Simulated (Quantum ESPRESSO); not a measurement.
# Angle-resolved view of monolayer ScCl, part 7 of 12

Aim: the bands that angle-resolved photoemission would see on monolayer ScCl, and the vacuum level.

Quantum ESPRESSO 7.5; DFT, PBEsol, plane waves, ultrasoft GBRV pseudopotentials, scalar-relativistic.

So far, work function, upper face (eV): step 5 (planar potential and vacuum level) 4.49.

## Step 9: Before relaxation: planar potential

pp.x writes the bare plus Hartree potential and average.x takes its planar mean, whose flat part in the vacuum is the vacuum level.

pp.in

```
&inputpp
  prefix = 'pes'
  outdir = './tmp'
  filplot = 'v.dat'
  plot_num = 11
/
```

average.in

```
1
v.dat
1.0
400
3
3.779
```

Launch:

```sh
$ OMP_NUM_THREADS=1 pp.x -in pp.in > pp.out
$ OMP_NUM_THREADS=1 average.x < average.in > average.out
```

Output:

```text
[banner, memory and clock lines left out]
Program POST-PROC v.7.5 starts

          URL

     ./tmp/pes.save/

     IMPORTANT: XC functional enforced from input :
     Exchange-correlation= PBESOL
                           (   1   4  10   8   0   0   0)
     Any further DFT definition will be discarded
     Please, verify this is what you really want

     G-vector sticks info

     Check: negative core charge=   -0.000002

     negative rho (up, down):  3.079E-02 0.000E+00

     Calling punch_plot, plot_num =  11
     Writing data to file  v.dat
     Message from routine chdens:
     namelist plot not found or invalid, exiting
```

It took 3.3 s on 1 MPI rank of Intel Xeon 6975P-C (Granite Rapids), shared host.

This step gave:

- work function, upper face: 4.665 eV
- work function, lower face: 4.665 eV

The planar mean, electrostatic potential oscillates, so the rows of the table below give means over windows of 1 Å about each position, cut where the curve ends. Its maxima inside the range that stand out by 2 % of the span (Å: eV): 8.2: -3.63, 10.4: 1.23, 12.6: -3.63. Its minima: 7.5: -13.5, 9.1: -11.4, 11.7: -11.4, 13.3: -13.5.

From the Fermi level. The planar mean, electrostatic potential by z; means over each step:

```
z (Å)  planar mean, electrostatic potential (eV)
    0                                       4.66
    1                                       4.66
    2                                       4.66
    3                                       4.66
    4                                       4.66
    5                                       4.65
    6                                       4.27
    7                                      -4.20
    8                                      -7.37
    9                                      -9.43
   10                                      -1.86
   11                                      -3.99
   12                                      -8.41
   13                                      -8.98
   14                                     -0.986
   15                                       4.46
   16                                       4.66
   17                                       4.66
   18                                       4.66
   19                                       4.66
   20                                       4.66
```

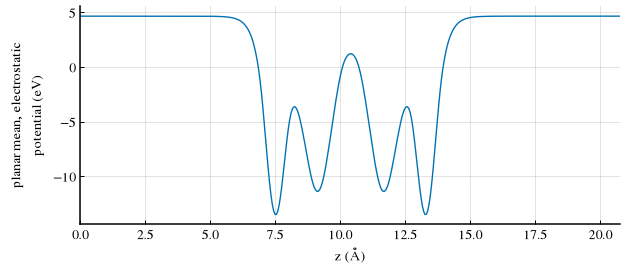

Planar mean, electrostatic potential, plotted against z.

## Step 10: Projected DOS and spectra

projwfc.x splits the states by atom and shell, which the spectra need, since each shell has its own cross section.

projwfc.in

```
&projwfc
  prefix = 'pes'
  outdir = './tmp'
  filpdos = 'pes'
  ngauss = 0
  degauss = 0.00882
  DeltaE = 0.05
  Emin = -29.52
  Emax = 12.48
/
```

Launch:

```sh
$ OMP_NUM_THREADS=1 mpirun -n 4 projwfc.x -in projwfc.in > projwfc.out
```

Output:

```text
[banner, memory and clock lines left out]
Program PROJWFC v.7.5 starts

          URL

     ./tmp/pes.save/

     IMPORTANT: XC functional enforced from input :
     Exchange-correlation= PBESOL
                           (   1   4  10   8   0   0   0)
     Any further DFT definition will be discarded
     Please, verify this is what you really want

     Check: negative core charge=   -0.000002

     negative rho (up, down):  3.079E-02 0.000E+00

     Gaussian broadening (read from input): ngauss,degauss=   0    0.008820

     Calling projwave ....
     one sub-group per band group will be used

     linear algebra parallelized on   4 procs

  Problem Sizes
  natomwfc =           34
  nx       =           17
  nbnd     =           26
  nkstot   =           19
  npwx     =         1598
  nkb      =           72

     Atomic states used for projection
     (read from pseudopotential files):

     state #   1: atom   1 (Cl ), wfc  1 (l=0 m= 1)
     state #   2: atom   1 (Cl ), wfc  2 (l=1 m= 1)
     state #   3: atom   1 (Cl ), wfc  2 (l=1 m= 2)
     state #   4: atom   1 (Cl ), wfc  2 (l=1 m= 3)
     state #   5: atom   2 (Sc ), wfc  1 (l=0 m= 1)
     state #   6: atom   2 (Sc ), wfc  2 (l=1 m= 1)
     state #   7: atom   2 (Sc ), wfc  2 (l=1 m= 2)
     state #   8: atom   2 (Sc ), wfc  2 (l=1 m= 3)
     state #   9: atom   2 (Sc ), wfc  3 (l=0 m= 1)
     state #  10: atom   2 (Sc ), wfc  4 (l=2 m= 1)
     state #  11: atom   2 (Sc ), wfc  4 (l=2 m= 2)
     state #  12: atom   2 (Sc ), wfc  4 (l=2 m= 3)
     state #  13: atom   2 (Sc ), wfc  4 (l=2 m= 4)
     state #  14: atom   2 (Sc ), wfc  4 (l=2 m= 5)
     state #  15: atom   2 (Sc ), wfc  5 (l=1 m= 1)
     state #  16: atom   2 (Sc ), wfc  5 (l=1 m= 2)
     state #  17: atom   2 (Sc ), wfc  5 (l=1 m= 3)
     state #  18: atom   3 (Sc ), wfc  1 (l=0 m= 1)
     state #  19: atom   3 (Sc ), wfc  2 (l=1 m= 1)
     state #  20: atom   3 (Sc ), wfc  2 (l=1 m= 2)
     state #  21: atom   3 (Sc ), wfc  2 (l=1 m= 3)
     state #  22: atom   3 (Sc ), wfc  3 (l=0 m= 1)
     state #  23: atom   3 (Sc ), wfc  4 (l=2 m= 1)
     state #  24: atom   3 (Sc ), wfc  4 (l=2 m= 2)
     state #  25: atom   3 (Sc ), wfc  4 (l=2 m= 3)
     state #  26: atom   3 (Sc ), wfc  4 (l=2 m= 4)
     state #  27: atom   3 (Sc ), wfc  4 (l=2 m= 5)
     state #  28: atom   3 (Sc ), wfc  5 (l=1 m= 1)
     state #  29: atom   3 (Sc ), wfc  5 (l=1 m= 2)
     state #  30: atom   3 (Sc ), wfc  5 (l=1 m= 3)
     state #  31: atom   4 (Cl ), wfc  1 (l=0 m= 1)
     state #  32: atom   4 (Cl ), wfc  2 (l=1 m= 1)
     state #  33: atom   4 (Cl ), wfc  2 (l=1 m= 2)
     state #  34: atom   4 (Cl ), wfc  2 (l=1 m= 3)

 k =   0.0000000000  0.0000000000  0.0000000000
==== e(   1) =   -49.00110 eV ====
     psi = 0.473*[#   5]+0.473*[#  18]+0.013*[#   9]+0.013*[#  22]+0.012*[#  15]
          +0.012*[#  28]
    |psi|^2 = 1.000
==== e(   2) =   -48.96657 eV ====
     psi = 0.467*[#   5]+0.467*[#  18]+0.025*[#  15]+0.025*[#  28]+0.004*[#  10]
          +0.004*[#  23]+0.002*[#   9]+0.002*[#  22]+0.002*[#   2]+0.002*[#  32]

    |psi|^2 = 1.000
==== e(   3) =   -27.81355 eV ====
     psi = 0.490*[#   6]+0.490*[#  19]+0.006*[#  15]+0.006*[#  28]+0.002*[#   1]
          +0.002*[#  31]+0.001*[#   2]+0.001*[#  32]
    |psi|^2 = 1.000
==== e(   4) =   -27.63820 eV ====
     psi = 0.247*[#   7]+0.247*[#   8]+0.247*[#  20]+0.247*[#  21]+0.003*[#  16]
          +0.003*[#  17]+0.003*[#  29]+0.003*[#  30]
    |psi|^2 = 1.000
==== e(   5) =   -27.63820 eV ====
     psi = 0.247*[#   7]+0.247*[#   8]+0.247*[#  20]+0.247*[#  21]+0.003*[#  16]
          +0.003*[#  17]+0.003*[#  29]+0.003*[#  30]
    |psi|^2 = 1.000
==== e(   6) =   -27.61756 eV ====
     psi = 0.493*[#   6]+0.493*[#  19]+0.004*[#   9]+0.004*[#  22]+0.002*[#   1]
          +0.002*[#  31]
    |psi|^2 = 1.000
==== e(   7) =   -27.59991 eV ====
     psi = 0.247*[#   7]+0.247*[#   8]+0.247*[#  20]+0.247*[#  21]+0.003*[#  16]
          +0.003*[#  17]+0.003*[#  29]+0.003*[#  30]
    |psi|^2 = 1.000
==== e(   8) =   -27.59991 eV ====
     psi = 0.247*[#   7]+0.247*[#   8]+0.247*[#  20]+0.247*[#  21]+0.003*[#  16]
          +0.003*[#  17]+0.003*[#  29]+0.003*[#  30]
    |psi|^2 = 1.000
==== e(   9) =   -16.23465 eV ====
     psi = 0.367*[#   1]+0.367*[#  31]+0.086*[#   9]+0.086*[#  22]+0.042*[#  15]
          +0.042*[#  28]+0.003*[#   6]+0.003*[#  19]+0.001*[#   5]+0.001*[#  18]

    |psi|^2 = 1.000
==== e(  10) =   -16.22061 eV ====
     psi = 0.349*[#   1]+0.349*[#  31]+0.108*[#  15]+0.108*[#  28]+0.036*[#   9]
          +0.036*[#  22]+0.003*[#   6]+0.003*[#  19]+0.003*[#   5]+0.003*[#  18]

    |psi|^2 = 1.000
==== e(  11) =    -5.31882 eV ====
     psi = 0.320*[#   2]+0.320*[#  32]+0.086*[#   9]+0.086*[#  22]+0.053*[#  15]
          +0.053*[#  28]+0.019*[#  10]+0.019*[#  23]+0.012*[#   5]+0.012*[#  18]
          +0.009*[#   1]+0.009*[#  31]
    |psi|^2 = 0.997
==== e(  12) =    -4.99041 eV ====
     psi = 0.402*[#   2]+0.402*[#  32]+0.051*[#  10]+0.051*[#  23]+0.034*[#   9]
          +0.034*[#  22]+0.008*[#   1]+0.008*[#  31]+0.003*[#   5]+0.003*[#  18]
          +0.001*[#   6]+0.001*[#  19]
    |psi|^2 = 0.997
==== e(  13) =    -3.19523 eV ====
     psi = 0.220*[#   3]+0.220*[#   4]+0.220*[#  33]+0.220*[#  34]+0.018*[#  13]
          +0.018*[#  14]+0.018*[#  26]+0.018*[#  27]+0.010*[#  11]+0.010*[#  12]
          +0.010*[#  24]+0.010*[#  25]+0.001*[#  16]+0.001*[#  17]+0.001*[#  29]
          +0.001*[#  30]
    |psi|^2 = 0.997
==== e(  14) =    -3.19523 eV ====
     psi = 0.220*[#   3]+0.220*[#   4]+0.220*[#  33]+0.220*[#  34]+0.018*[#  13]
          +0.018*[#  14]+0.018*[#  26]+0.018*[#  27]+0.010*[#  11]+0.010*[#  12]
          +0.010*[#  24]+0.010*[#  25]+0.001*[#  16]+0.001*[#  17]+0.001*[#  29]
          +0.001*[#  30]
    |psi|^2 = 0.997
==== e(  15) =    -3.16715 eV ====
     psi = 0.224*[#   3]+0.224*[#   4]+0.224*[#  33]+0.224*[#  34]+0.017*[#  13]
          +0.017*[#  14]+0.017*[#  26]+0.017*[#  27]+0.007*[#  11]+0.007*[#  12]
          +0.007*[#  24]+0.007*[#  25]+0.001*[#  16]+0.001*[#  17]+0.001*[#  29]
          +0.001*[#  30]
    |psi|^2 = 0.996
==== e(  16) =    -3.16715 eV ====
     psi = 0.224*[#   3]+0.224*[#   4]+0.224*[#  33]+0.224*[#  34]+0.017*[#  13]
          +0.017*[#  14]+0.017*[#  26]+0.017*[#  27]+0.007*[#  11]+0.007*[#  12]
          +0.007*[#  24]+0.007*[#  25]+0.001*[#  16]+0.001*[#  17]+0.001*[#  29]
          +0.001*[#  30]
    |psi|^2 = 0.996
[...]
+0.102*[#  28]+0.012*[#   5]+0.012*[#  18]+0.008*[#   1]+0.008*[#  31]
          +0.005*[#   6]+0.005*[#  19]
[...]
+0.026*[#  22]+0.011*[#  15]+0.011*[#  28]+0.007*[#   1]+0.007*[#  31]
          +0.002*[#   5]+0.002*[#  18]
[...]
+0.001*[#  16]+0.001*[#  17]+0.001*[#  29]+0.001*[#  30]
[...]
+0.001*[#  31]+0.001*[#   2]+0.001*[#  32]
[...]
+0.001*[#  29]+0.001*[#  30]
[...]
+0.003*[#  17]+0.003*[#  29]+0.003*[#  30]
[...]
+0.002*[#  29]+0.002*[#  30]
[...]
+0.001*[#  29]+0.001*[#  30]
[...]
+0.003*[#  17]+0.003*[#  29]+0.003*[#  30]
[...]
+0.003*[#   6]+0.003*[#  19]+0.001*[#   5]+0.001*[#  18]
[...]
+0.003*[#  29]+0.003*[#  30]+0.003*[#   5]+0.003*[#  18]
[...]
+0.005*[#  30]
[...]
+0.001*[#  19]
[...]
+0.005*[#  22]+0.003*[#   1]+0.003*[#  31]
[...]
+0.002*[#  30]
[...]
+0.001*[#  30]
[...]
+0.003*[#  11]+0.003*[#  12]+0.003*[#  24]+0.003*[#  25]
[...]
+0.002*[#   4]+0.002*[#  33]+0.002*[#  34]
[...]
+0.006*[#  33]+0.006*[#  34]+0.002*[#  10]+0.002*[#  23]
[...]
+0.005*[#  33]+0.005*[#  34]
[...]
+0.001*[#   9]+0.001*[#  22]
[...]
+0.001*[#  30]
[...]
+0.001*[#   9]+0.001*[#  22]
[...]
+0.005*[#  33]+0.005*[#  34]
[...]
+0.002*[#  23]
[...]
k =   0.0000000000  0.1924500898  0.0000000000
[...]
+0.018*[#  30]+0.009*[#  15]+0.009*[#  28]
[...]
+0.002*[#  10]+0.002*[#  23]+0.001*[#   2]+0.001*[#  32]
[...]
+0.002*[#  17]+0.002*[#  29]+0.002*[#  30]
[...]
+0.021*[#  19]+0.004*[#   9]+0.004*[#  22]
[...]
+0.003*[#  17]+0.003*[#  29]+0.003*[#  30]
[...]
+0.001*[#   9]+0.001*[#  22]
[...]
+0.002*[#  25]+0.002*[#   5]+0.002*[#  18]
[...]
+0.002*[#  12]+0.002*[#  24]+0.002*[#  25]
[...]
+0.002*[#  28]
[...]
+0.005*[#   6]+0.005*[#  19]+0.004*[#   1]+0.004*[#  31]
[...]
k =   0.0000000000  0.2886751346  0.0000000000
[...]
+0.004*[#  13]+0.004*[#  14]+0.004*[#  26]+0.004*[#  27]
[...]
+0.009*[#   2]+0.009*[#  32]+0.002*[#   9]+0.002*[#  22]
[...]
k =   0.0000000000  0.3849001795  0.0000000000
[...]
+0.001*[#  16]+0.001*[#  17]+0.001*[#  29]+0.001*[#  30]
[...]
+0.002*[#  14]+0.002*[#  26]+0.002*[#  27]+0.001*[#   5]
[...]
+0.002*[#  14]+0.002*[#  26]+0.002*[#  27]+0.001*[#   5]
[...]
+0.006*[#   3]+0.006*[#   4]+0.006*[#  33]+0.006*[#  34]
[...]
k =   0.0000000000  0.4811252244  0.0000000000
[...]
+0.001*[#  15]+0.001*[#  26]+0.001*[#  27]+0.001*[#  28]
[...]
+0.001*[#   2]+0.001*[#   9]+0.001*[#  22]+0.001*[#  32]
[...]
+0.002*[#  20]+0.002*[#  21]+0.001*[#   1]+0.001*[#  31]
[...]
k =   0.0000000000 -0.5773502693  0.0000000000
[...]
k =   0.0833333333  0.1443375673  0.0000000000
[...]
k =   0.0833333333  0.2405626122  0.0000000000
[...]
k =   0.0833333333  0.3367876571  0.0000000000
[...]
+0.001*[#  18]
[...]
k =   0.0833333333  0.4330127019  0.0000000000
[...]
+0.161*[#  21]
[...]
+0.163*[#  19]
[...]
+0.002*[#  18]
[...]
+0.001*[#   8]+0.001*[#  20]+0.001*[#  21]
[...]
k =   0.0833333333  0.5292377468  0.0000000000
[...]
+0.001*[#   2]+0.001*[#  32]+0.001*[#   1]+0.001*[#  31]
[...]
+0.085*[#  21]+0.001*[#  15]+0.001*[#  28]
[...]
+0.035*[#  21]+0.003*[#  15]+0.003*[#  28]
[...]
+0.006*[#  26]+0.006*[#  27]+0.001*[#   5]+0.001*[#  18]
[...]
+0.005*[#  29]+0.005*[#  30]+0.001*[#   6]+0.001*[#  19]
[...]
+0.001*[#   7]+0.001*[#   8]+0.001*[#  20]+0.001*[#  21]
[...]
+0.002*[#  23]
[...]
+0.002*[#  18]
[...]
+0.001*[#   8]+0.001*[#  20]+0.001*[#  21]
[...]
+0.001*[#   2]+0.001*[#  15]+0.001*[#  28]+0.001*[#  32]
[...]
+0.002*[#   1]+0.002*[#  31]+0.002*[#   9]+0.002*[#  22]
[...]
k =   0.1666666667  0.2886751346  0.0000000000
[...]
+0.001*[#  28]+0.001*[#  32]
[...]
+0.001*[#   2]+0.001*[#  32]
[...]
+0.001*[#  29]+0.001*[#  30]
[...]
+0.001*[#   6]+0.001*[#  19]
[...]
+0.001*[#  18]+0.001*[#  19]
[...]
+0.003*[#  18]+0.002*[#  15]+0.002*[#  28]
[...]
+0.004*[#  30]
[...]
+0.001*[#  20]+0.001*[#  21]
[...]
+0.002*[#  18]+0.001*[#   6]+0.001*[#  19]
[...]
+0.002*[#   2]+0.002*[#  32]
[...]
+0.003*[#  27]+0.002*[#   1]+0.002*[#  31]
    |psi|^2 = 0.993
==== e(  18) =     0.47658 eV ====
     psi = 0.260*[#  10]+0.260*[#  23]+0.070*[#  13]+0.070*[#  14]+0.070*[#  26]
[...]
+0.004*[#  33]+0.004*[#  34]+0.001*[#  15]+0.001*[#  28]
    |psi|^2 = 0.991
==== e(  19) =     0.92067 eV ====
     psi = 0.160*[#  13]+0.160*[#  14]+0.160*[#  26]+0.160*[#  27]+0.069*[#  11]
[...]
|psi|^2 = 0.982
==== e(  20) =     2.30076 eV ====
     psi = 0.113*[#  11]+0.113*[#  12]+0.113*[#  24]+0.113*[#  25]+0.109*[#  13]
[...]
+0.001*[#  28]
    |psi|^2 = 0.987
==== e(  21) =     2.30904 eV ====
     psi = 0.354*[#  10]+0.354*[#  23]+0.034*[#  13]+0.034*[#  14]+0.034*[#  26]
[...]
+0.001*[#  29]+0.001*[#  30]
    |psi|^2 = 0.981
==== e(  22) =     2.31956 eV ====
     psi = 0.134*[#  13]+0.134*[#  14]+0.134*[#  26]+0.134*[#  27]+0.067*[#  11]
[...]
+0.008*[#   3]+0.008*[#   4]+0.008*[#  33]+0.008*[#  34]+0.007*[#   2]
          +0.007*[#  32]+0.002*[#  16]+0.002*[#  17]+0.002*[#  29]+0.002*[#  30]

    |psi|^2 = 0.973
==== e(  23) =     2.76126 eV ====
     psi = 0.120*[#  11]+0.120*[#  12]+0.120*[#  24]+0.120*[#  25]+0.096*[#  13]
          +0.096*[#  14]+0.096*[#  26]+0.096*[#  27]+0.017*[#   3]+0.017*[#   4]
          +0.017*[#  33]+0.017*[#  34]+0.011*[#   2]+0.011*[#  32]+0.007*[#   1]
          +0.007*[#  31]+0.001*[#  15]+0.001*[#  28]
    |psi|^2 = 0.974
==== e(  24) =     3.43079 eV ====
     psi = 0.104*[#  13]+0.104*[#  14]+0.104*[#  26]+0.104*[#  27]+0.079*[#  11]
          +0.079*[#  12]+0.079*[#  24]+0.079*[#  25]+0.068*[#  10]+0.068*[#  23]
          +0.015*[#   2]+0.015*[#  32]+0.012*[#   3]+0.012*[#   4]+0.012*[#  33]
          +0.012*[#  34]+0.008*[#   1]+0.008*[#  31]+0.004*[#  16]+0.004*[#  17]
          +0.004*[#  29]+0.004*[#  30]+0.002*[#   9]+0.002*[#  22]
    |psi|^2 = 0.984
==== e(  25) =     3.44916 eV ====
     psi = 0.139*[#  13]+0.139*[#  14]+0.139*[#  26]+0.139*[#  27]+0.100*[#  10]
          +0.100*[#  23]+0.049*[#  11]+0.049*[#  12]+0.049*[#  24]+0.049*[#  25]
          +0.005*[#  16]+0.005*[#  17]+0.0
```

The job ended after 1.5 s (4 MPI ranks).

This step gave:

```
share of occupied states in no projected shell : 0.0024 of the occupied states in the window
DOS at the Fermi level                         : 9.660 states/eV/cell
```

Simulated valence spectra by photon energy, shown to 13 eV, since a deeper line would dwarf them at some energies; the 100 % can be that line's tail at the edge; this run's widths, added to any smearing of the DOS itself: Gaussian 0.35 eV, Lorentzian 0.1 eV. Table of intensity by binding energy, zero at the Fermi level; values in % of the maximum within 13 eV:

```
binding energy (eV)  21.2 eV  40.8 eV  1486.7 eV  5950 eV
                  0     31.1     84.9       8.12     6.26
                  2     2.07     1.47       2.85     5.15
                  4     55.6     20.2       51.3     43.0
                  6     39.6     13.4       38.9     37.5
                  8    0.322    0.134      0.382    0.470
                 10    0.110   0.0584      0.212    0.370
                 12        -   0.0469      0.253    0.594
```

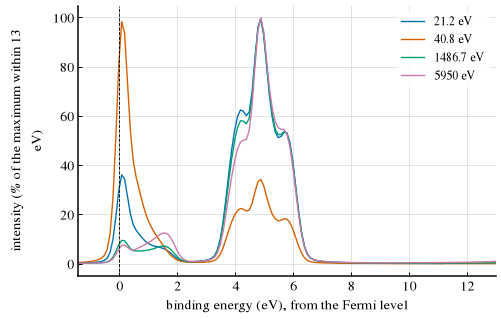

Intensity, plotted against binding energy.

Maxima picked by a test of local sharpness, so broad peaks and shoulders can be missing; peaks within 0.45 eV of a curve's cut are left out. Valence peaks, by row:

```
photon energy (eV)  binding energy (eV)  height (% of the maximum within 13 eV)  main shell  its share (%)
              21.2                5.753                                   53.61       Cl 3p          93.03
              21.2                4.853                                     100       Cl 3p          93.03
              21.2                4.203                                   62.66       Cl 3p          92.35
              21.2               0.1026                                   36.68       Sc 3d          93.38
              40.8                16.25                                   34.05       Cl 3s          75.73
              40.8                5.703                                   18.28       Sc 3d           56.6
              40.8                4.853                                   34.45       Sc 3d          57.68
              40.8                4.203                                   22.46       Sc 3d          61.48
              40.8               0.1026                                     100       Sc 3d          99.39
              1487                 28.2                                    1190       Sc 3p          99.79
              1487                 16.3                                   269.1       Cl 3s          98.92
              1487                5.703                                   53.75       Cl 3p          90.23
              1487                4.853                                     100       Cl 3p          90.47
              1487                4.203                                   58.33       Cl 3p          96.48
              1487                1.503                                   7.163       Cl 3p          51.75
              1487               0.1026                                   9.683       Sc 3d           57.2
              5950                 28.2                                    1267       Sc 3p          99.56
              5950                 16.3                                     847       Cl 3s          99.32
              5950                4.853                                     100       Cl 3p          73.53
              5950                1.553                                   12.52       Sc 4s          60.08
              5950               0.1526                                   7.677       Sc 4s          38.86
```

Spectra as before, but with a recipe of its own (widths, and in some runs the light), which changes peak heights and what is resolved: Gaussian 0.35 eV, Lorentzian 0.1 eV plus 0 times the binding energy, unpolarised light, analyser at 90°, emission 0° from the normal, Fermi edge at 300 K; some photon energies differ too.

The two runs compared:

```
                               quantity  this run  base run  difference
DOS at the Fermi level (states/eV/cell)    9.6597    9.1474       0.512
```

[end of part 7 of 12]

[Logs are printed without paths, hosts, clocks, repeated set-up lines and the standing remarks that a program may print on its own settings, such as how far it seeks lower states.]

[Hosts, paths, dates, database ids (printed as entryN), source tags and the programs' standing remarks are cut or masked in the printed files.]

[Maps of the electrostatic potential energy from the unnamed code leave out the sawtooth potential of an applied field or a dipole correction, so their vacuum need not be flat; work functions include it.]
